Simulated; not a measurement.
Input of the run:

```
crystal:
  lattice:
    - [1.9489301973, 1.1510953276, 7.4722378511]
    - [-1.9489301973, 1.1510953276, 7.4722378511]
    - [0.0, -2.3021906553, 7.4722378511]
  atoms:
    - { symbol: Lu, position: [0.0, 0.0, 0.0] }
    - { symbol: Tl, position: [0.5, 0.5, 0.5] }
    - { symbol: S, position: [0.7323306542, 0.7323306542, 0.7297197063] }
    - { symbol: S, position: [0.2676693458, 0.2676693458, 0.2702802937] }
kpoints:
  mp_grid: { grid: [8, 8, 8] }
  band_path:
    path:
      - [0.0, 0.0, 0.0]
      - [0.5, 0.5, 0.5]
      - [0.8182158785, 0.1817841215, 0.5]
      - [0.5, -0.1817841215, 0.1817841215]
      - [0.5, 0.0, 0.0]
      - [0.3408920608, -0.3408920608, 0.0]
      - [0.6591079392, 0.0, 0.3408920608]
      - [0.5, 0.0, 0.5]
      - [0.5, 0.5, 0.0]
    npoints: 1
hamiltonian:
  xc: pbe
scf:
  occupations: { method: fermi_dirac, width: 0.02 }
  n_extra_bands: 5
output:
  forces: true
  stress: true
  eigenvalues: true
```

Launched with:
```bash
dft run input.yaml --threads 4 --pin off --max-ram 3686MiB --backend cpu --events-out ev --progress --plain --runs-dir out
```

Predict the main features of the density of states.

There is a gap; over the k points computed it is 1.20 eV (indirect; the smallest direct gap is 2.33 eV). The upper group of valence states starts about 6.9 eV under the valence-band top (which lies at −0.6 eV on this axis), with a gap beneath it; it holds about 28 electrons a cell. Within the window shown, the tallest peak of the filled states lies 4.7 eV under the valence-band top, at about 43 states per eV and cell.

Spin-orbit coupling is left out, which matters for Tl and Lu.

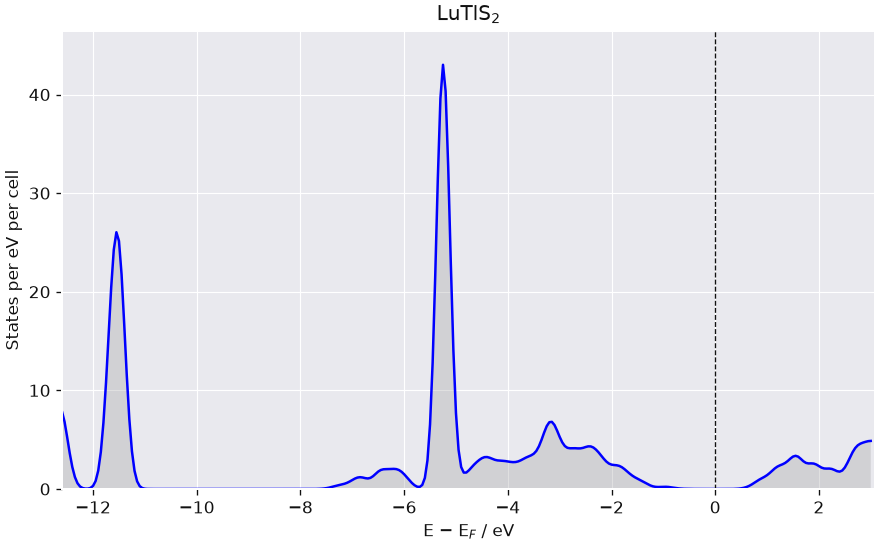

Density of states. Energies are counted from the Fermi level. The curve is built from the levels of the k mesh with Gaussians 0.3 eV wide, which also blur the band edges.

Run time: the PBE single point behind this (4 atoms in its input) needed 15 s on 4 threads of Arm Neoverse N1. The host was shared, and the program was a development build.
